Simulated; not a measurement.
# Ni3Ge: altered inputs and their outcomes

The task, for Ni3Ge: alter the input in ways that users do by mistake, and trace each outcome to its cause.

Computed with an electronic-structure code (DFT r2SCAN, scalar-relativistic, plane waves, PAW, unless a step's input says otherwise).

1 further run of the same task is left out (set aside as unsound or not needed). Runs told in other sessions of the task aren't counted.

## Step 1: The starting structure

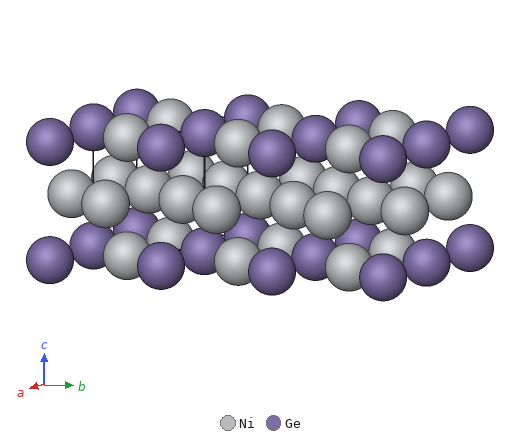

Start, viewed slightly off an axis; nickel light grey, germanium purple. 2×3×1 cells are drawn. Atoms on the faces are drawn again on the opposite ones.

As a file:

```cif
data_structure
_symmetry_space_group_name_H-M 'Pm-3m'
_symmetry_Int_Tables_number 221
_cell_length_a 3.5303
_cell_length_b 3.5303
_cell_length_c 3.5303
_cell_angle_alpha 90.000
_cell_angle_beta 90.000
_cell_angle_gamma 90.000
_cell_volume 44.00
loop_
_atom_site_label
_atom_site_type_symbol
_atom_site_symmetry_multiplicity
_atom_site_Wyckoff_symbol
_atom_site_fract_x
_atom_site_fract_y
_atom_site_fract_z
_atom_site_occupancy
Ni1 Ni 3 c 0.50000 0.00000 0.50000 1
Ge1 Ge 1 a 0.00000 0.00000 0.00000 1
```

Source of the structure: the Materials Project (structure only). It is taken as it stands there.

## Step 2: The base run, which the others are set against

Contents of input.yaml:

```yaml
crystal:
  lattice:
    - [3.5303341067, 0.0, 0.0]
    - [0.0, 3.5303341067, 0.0]
    - [0.0, 0.0, 3.5303341067]
  atoms:
    - { symbol: Ni, position: [0.5, 0.0, 0.5] }
    - { symbol: Ni, position: [0.0, 0.5, 0.5] }
    - { symbol: Ni, position: [0.5, 0.5, 0.0] }
    - { symbol: Ge, position: [0.0, 0.0, 0.0] }
basis:
  ecutwfc: 500
kpoints:
  mp_grid: { grid: [12, 12, 12] }
hamiltonian:
  xc: r2scan
scf:
  occupations: { method: gaussian, width: 0.1 }
output:
  forces: true
  stress: true
  eigenvalues: true
  populations: true
  write_density: true
  write_potential: true
  elf: true
  volumetric_format: npy
```

It was run beforehand and gave: -5459.9384 eV/atom at zero smearing, pressure 0.42 GPa, largest force 0.000 eV/Å, no gap on the mesh, in 9 SCF cycles and 12 s.

Besides its fault, a trial may differ from the base in small things (no populations, a cap on cycles, a coarser mesh, a wider smearing) that keep it short.

## Step 3: Trial 1: an altered input

Contents of input.yaml:

```yaml
crystal:
  lattice:
    - [3.5303341067, 0.0, 0.0]
    - [0.0, 3.5303341067, 0.0]
    - [0.0, 0.0, 3.5303341067]
  atoms:
    - { symbol: Ni, position: [0.4589541945, -0.0432188201, 0.4304170039] }
    - { symbol: Ni, position: [-0.0117071451, 0.4660318714, 0.4987476222] }
    - { symbol: Ni, position: [0.5158453185, 0.4888834483, 0.0029241634] }
    - { symbol: Ge, position: [0.0067507498, -0.0026238645, -0.0149317793] }
basis:
  ecutwfc: 500
kpoints:
  mp_grid: { grid: [6, 6, 6] }
hamiltonian:
  xc: r2scan
scf:
  occupations: { method: gaussian, width: 0.1 }
output:
  forces: true
  stress: true
  eigenvalues: true
relax:
  adjacent_minimum: "off"
  f_tol: 0.005
  max_steps: 1
  cell: { stress_tol: 0.05 }
```

Launch:

```bash
> dft run input.yaml --threads 1 --pin off --max-ram 2560MiB --backend cpu --events-out ev --progress --plain --runs-dir out
```

Standard output:

```text
Warning: RAYON_NUM_THREADS=1 ignored (pool sized by the plan → 1); use --threads N
Engine: dft, x86_64-unknown-linux-gnu
Pseudopotentials: kind: paw
Pseudopotential: Ni, paw, valence charge 18, recommended cutoff 500 eV (meta_gga), Ni.paw
Pseudopotential: Ge, paw, valence charge 14, recommended cutoff 500 eV (meta_gga), Ge.paw
Functional definition: r2SCAN
  parameter k0 = 0.174
  parameter k1 = 0.065
  parameter a1 = 4.9479
  exchange = r2scan_x(k0 = k0, k1 = k1, a1 = a1)
  correlation = r2scan_c
Crystal: 4 atoms, lattice volume = 43.999 Å³
Basis set: ecut = 500 eV, 1141 PW (Γ), exchange–correlation on 108×108×108 points (64 copies of the dense FFT grid, shifted against one another)
Bands: 41, of which v1, the nominal top of the filled ones, is band 34 counted from 1 (33 counted from 0)
Symmetry: 1 space group operations
Space group: P1 (ITA 1), of the structure as read, at distance tolerance 3.5e-5 Å
k-points: 112 of 216 (time reversal used)
Non-local potential: Ni, projectors of the file, l = 0: 3, l = 1: 2, l = 2: 3, l = 3: 1
Non-local potential: Ge, projectors of the file, l = 0: 2, l = 1: 2, l = 2: 3, l = 3: 1
PAW form: soft (Blöchl's): semilocal exchange-correlation on the pseudo side does not see the compensation charge
PAW frozen core: Ni, regenerated for the run's functional (the file was generated under x = pbe(κ = 0.804, μ = 0.2195149727645171), c = pbe(β = 0.06672455060314922))
PAW frozen core: Ge, regenerated for the run's functional (the file was generated under x = pbe(κ = 0.804, μ = 0.2195149727645171), c = pbe(β = 0.06672455060314922))
PAW one-centre angular grid: Ni, 590 points (default); XC on 160 Gauss nodes
PAW one-centre angular grid: Ge, 590 points (default); XC on 160 Gauss nodes
Initial density: superposition of atomic densities (neutral atoms: chi_scale 0, normalization atom), corrected by the library's trained network
Initial wavefunctions: pseudopotential atomic-orbital guess
Functional: x = r2scan, c = r2scan; τ floored in thin density (d = 2e-4 eV/Å³)
SCF iter   1: F=—  HF=-21839.158277 eV  |F-HF|=—  |Δ(HF+E_count)|=         —  Δρ=2.63e-2  dr2=2.15e-1  dr2_τ=1.36e-1  ethr=1.77e-3  ⟨swp⟩=5.8  Hψ=15441  notcnv=0  defer=37
preconditioner: auto → Kerker (q_TF=auto, 2.934 Å⁻¹)  [metal: Δε(μ)=0.018 eV  Ē_g=13.846 eV  σ=0.100 eV  W_gap=0.10  n_scr=18 (ndim 8)  ℏωp=37.1 eV  f_vac=0.000  D(μ)=1.73/eV (n_scr^D=18)]
SCF iter   2: F=—  HF=-21839.342880 eV  |F-HF|=—  |Δ(HF+E_count)|=   1.85e-1  Δρ=7.02e-3  dr2=9.86e-3  dr2_τ=1.82e-3  ethr=3.15e-4  ⟨swp⟩=2.9  Hψ=9787  notcnv=0  defer=250
SCF iter   3: F=—  HF=-21839.341531 eV  |F-HF|=—  |Δ(HF+E_count)|=   1.35e-3  Δρ=1.30e-2  dr2=5.79e-2  dr2_τ=1.68e-4  ethr=1.45e-5  ⟨swp⟩=2.0  Hψ=8686  notcnv=0  defer=250
SCF iter   4: F=—  HF=-21839.339240 eV  |F-HF|=—  |Δ(HF+E_count)|=   2.29e-3  Δρ=1.32e-2  dr2=5.86e-2  dr2_τ=2.12e-4  ethr=1.45e-5  ⟨swp⟩=2.0  Hψ=8347  notcnv=0  defer=250
SCF iter   5: F=—  HF=-21839.335105 eV  |F-HF|=—  |Δ(HF+E_count)|=   4.14e-3  Δρ=3.25e-3  dr2=2.56e-3  dr2_τ=2.18e-5  ethr=1.45e-5  ⟨swp⟩=2.0  Hψ=6290  notcnv=0  defer=250
SCF iter   6: F=—  HF=-21839.335711 eV  |F-HF|=—  |Δ(HF+E_count)|=   6.06e-4  Δρ=8.87e-4  dr2=2.75e-4  dr2_τ=3.01e-6  ethr=3.76e-6  ⟨swp⟩=2.0  Hψ=5880  notcnv=0  defer=250
SCF iter   7: F=—  HF=-21839.336056 eV  |F-HF|=—  |Δ(HF+E_count)|=   3.45e-4  Δρ=3.04e-3  dr2=3.09e-3  dr2_τ=1.11e-5  ethr=4.04e-7  ⟨swp⟩=2.0  Hψ=8159  notcnv=0  defer=250  recentre
SCF iter   8: F=—  HF=-21839.335851 eV  |F-HF|=—  |Δ(HF+E_count)|=   2.05e-4  Δρ=2.91e-4  dr2=3.27e-5  dr2_τ=2.90e-7  ethr=4.04e-7  ⟨swp⟩=2.0  Hψ=6115  notcnv=0  defer=250
SCF iter   9: F=—  HF=-21839.335879 eV  |F-HF|=—  |Δ(HF+E_count)|=   2.76e-5  Δρ=1.36e-4  dr2=5.46e-6  dr2_τ=7.33e-8  ethr=4.81e-8  ⟨swp⟩=2.0  Hψ=7042  notcnv=0  defer=250
SCF iter  10: F=—  HF=-21839.335875 eV  |F-HF|=—  |Δ(HF+E_count)|=   4.22e-6  Δρ=4.96e-5  dr2=8.87e-7  dr2_τ=5.23e-9  ethr=8.04e-9  ⟨swp⟩=2.2  Hψ=7084  notcnv=0  defer=250
SCF iter  11: F=—  HF=-21839.335875 eV  |F-HF|=—  |Δ(HF+E_count)|=   2.00e-7  Δρ=2.44e-5  dr2=1.50e-7  dr2_τ=1.60e-9  ethr=1.30e-9  ⟨swp⟩=2.0  Hψ=6068  notcnv=0  defer=250
SCF iter  12: F=—  HF=-21839.335875 eV  |F-HF|=—  |Δ(HF+E_count)|=   4.39e-9  Δρ=1.08e-5  dr2=4.11e-8  dr2_τ=2.27e-10  ethr=2.21e-10  ⟨swp⟩=2.0  Hψ=7103  notcnv=0  defer=250
SCF iter  13: F=—  HF=-21839.335875 eV  |F-HF|=—  |Δ(HF+E_count)|=  9.71e-10  Δρ=5.18e-6  dr2=9.24e-9  dr2_τ=3.30e-11  ethr=6.05e-11  ⟨swp⟩=2.5  Hψ=6215  notcnv=0  defer=250
SCF iter  14: F=—  HF=-21839.335875 eV  |F-HF|=—  |Δ(HF+E_count)|=  2.47e-10  Δρ=2.76e-6  dr2=2.29e-9  dr2_τ=1.24e-11  ethr=1.36e-11  ⟨swp⟩=2.1  Hψ=5904  notcnv=0  defer=250
SCF iter  15: F=—  HF=-21839.335875 eV  |F-HF|=—  |Δ(HF+E_count)|=  1.75e-10  Δρ=3.88e-6  dr2=5.03e-9  dr2_τ=1.86e-11  ethr=3.36e-12  ⟨swp⟩=2.0  Hψ=5924  notcnv=0  defer=250
SCF iter  16: F=—  HF=-21839.335875 eV  |F-HF|=—  |Δ(HF+E_count)|=  3.13e-10  Δρ=7.37e-7  dr2=1.59e-10  dr2_τ=1.24e-12  ethr=3.36e-12  ⟨swp⟩=1.2  Hψ=4392  notcnv=0  defer=250
SCF iter  17: F=—  HF=-21839.335875 eV  |F-HF|=—  |Δ(HF+E_count)|=  2.18e-11  Δρ=4.11e-7  dr2=5.55e-11  dr2_τ=3.70e-13  ethr=1.00e-12  ⟨swp⟩=10.1  Hψ=23524  notcnv=0
SCF iter  18: F=-21839.335875 eV  HF=-21839.335875 eV  |F-HF|=2.91e-11  |Δ(HF+E_count)|=  3.64e-12  Δρ=3.04e-7  dr2=3.24e-11  dr2_τ=1.13e-13  ethr=1.00e-12  ⟨swp⟩=4.7  Hψ=17457  notcnv=0
SCF 1 converged in 18 iterations: F = -21839.335875 eV  dr2 = 3.24e-11
relax step   1: F+E_penalty+E_count = -21839.33587506 eV  Δ(F+E_penalty+E_count) = +0.000e0 eV  max|allowed force component| = 2.282e0 eV/Å  Δτ_max = 0.0000 Å  P = +6.254 GPa  Ω = 43.999 Å³  (18 SCF iters, accepted)
Step failed. What follows is not a result of the run: it is the report of the last solve that finished, which converged after 18 SCF iterations.
Free energy (F): -21839.335875 eV
Harris-Foulkes:  -21839.335875 eV  (|F-HF|=2.91e-11)
Internal energy: -21839.326635 eV  (E = F + TS)
E sigma→0 (E₀):  -21839.331255 eV
Entropy (-TS):   -0.009240 eV (-2.310 meV/atom)
Fermi energy:    18.517875 eV
--- Per-component energies (eV) ---
  E_band       = -918.833979
  E_kinetic    = 968.729850
  E_local      = -12284.113097  (includes V_loc(G=0)·N_el)
  E_nonlocal   = 2351.795605
  E_hartree    = 5232.043590
  E_xc         = -308.173554
  E_vxc        = -423.199860  (∫ρ·V_xc dr)
  E_paw        = -6977.051280  (= ΣΔE_a)
  E_vpaw       = -2026.357736  (= ΣTr[D̂ρ^β])
  E_aug_tail   = 0.000719  (compensation charges beyond the density's cutoff)
  E_vtau       = 30.223538  (kinetic-family band-sum trace: ∫τ·v_τ [+ j·A + Jᵃ·Aᵃ] dr)
  E_ewald      = -10820.572496
  E_core_change = -1.985972  (= ΣΔE_core)
  E_smearing   = -0.009240  (= −TS)
  E_closure    = -0.000000  (closes the sum)
  Σ components = -21839.335875   (vs F -21839.335875, Δ=0.00e0)
--- Forces (eV/Å), atoms counted from 1 ---
  atom   1  Ni     1.20363324     0.88461561     2.28181307
  atom   2  Ni    -0.04614720     0.20307095     0.03264990
  atom   3  Ni    -0.46936768    -0.71894240    -1.52357583
  atom   4  Ge    -0.68811872    -0.36874434    -0.79088823
  max |Σ_I F_I| component: 1.09e-6 eV/Å
--- Stress (GPa, compression-positive) ---
        4.284076      -0.928940       1.802810
       -0.928940       7.238408       2.320886
        1.802810       2.320886       7.240168
  P = ⅓ Tr σ = 6.2542 GPa (62.542 kbar)
--- Band table (eV; the first three rows and the last of 112) ---
  k-point 0: bands = ["-88.2524", "-88.2098", "-88.2006", "-47.2938", "-47.2604", "-47.2267", "-47.2061", "-47.1944", "-47.1645", "-47.0414", "-47.0198", "-47.0124", "-6.8405", "-6.8395", "-6.8284", "-6.8253", "-6.8221", "5.3988", "13.4149", "14.4961", "14.5447", "14.9726", "14.9954", "15.0532", "16.5356", "16.8223", "16.9512", "16.9915", "17.4277", "17.6407", "17.8701", "18.0678", "18.3687", "18.5523", "18.5603", "18.7603", "22.7207", "25.4535", "25.5648", "29.6949", "29.8445"]
  k-point 1: bands = ["-88.2509", "-88.2103", "-88.2014", "-47.2897", "-47.2573", "-47.2248", "-47.2069", "-47.1929", "-47.1642", "-47.0461", "-47.0265", "-47.0124", "-6.8393", "-6.8326", "-6.8283", "-6.8253", "-6.8219", "5.7222", "13.2704", "14.0350", "14.7279", "14.8871", "14.9614", "15.1337", "16.2513", "16.3749", "16.5854", "16.9017", "17.4948", "17.6184", "17.7561", "17.9641", "18.2772", "18.4655", "19.2407", "19.3256", "23.3633", "25.5090", "26.7832", "28.7108", "28.8785"]
  k-point 2: bands = ["-88.2477", "-88.2119", "-88.2029", "-47.2807", "-47.2505", "-47.2247", "-47.2043", "-47.1902", "-47.1635", "-47.0579", "-47.0364", "-47.0153", "-6.8370", "-6.8286", "-6.8258", "-6.8217", "-6.8181", "6.5994", "11.5873", "14.2214", "14.6745", "14.7000", "15.2450", "15.3020", "16.1269", "16.2414", "16.3869", "16.6272", "17.2188", "17.3540", "17.5195", "17.8328", "17.8816", "18.4829", "20.8214", "20.8425", "23.6172", "25.3534", "26.2555", "26.5955", "27.1772"]
  k-point 111: bands = ["-88.2377", "-88.2153", "-88.2091", "-47.3092", "-47.2784", "-47.2653", "-47.2029", "-47.1527", "-47.1302", "-47.1086", "-47.0019", "-46.9823", "-6.8425", "-6.8392", "-6.8365", "-6.7977", "-6.7966", "9.1164", "13.9330", "14.1667", "14.3233", "14.4363", "14.5618", "14.7396", "16.1091", "16.3202", "16.3628", "16.8885", "17.0557", "17.1217", "17.2246", "17.3468", "17.7052", "18.1690", "18.2991", "18.5145", "19.3104", "22.7633", "22.9151", "22.9364", "36.8677"]
End of that report.
Error: variable-cell relaxation did not converge after 1 steps: max|allowed force component| = 2.28e0 eV/Å (threshold 5.0e-3), largest principal stress residual = 9.64e0 GPa on the free part of the cell (threshold 5.0e-2). Raise `relax.max_steps` over both its present limit and 1, loosen the thresholds, or start from a cell closer to the target (`relax.cell.p_target` or `relax.cell.sigma_target`). Where this run's directory can be resumed (`checkpoint.write`), a resume goes on for up to `relax.max_steps` more
```

Wall time 39 s (1 thread of Intel Xeon 6975P-C (Granite Rapids), shared host); peak memory 0.54 GiB.

What went wrong: The run ended without meeting its threshold. The fault is a relaxation cut at too few steps. Forces or stress still stood over their tolerances at the last step allowed. The cure is more steps.

[end of part 1 of 3]
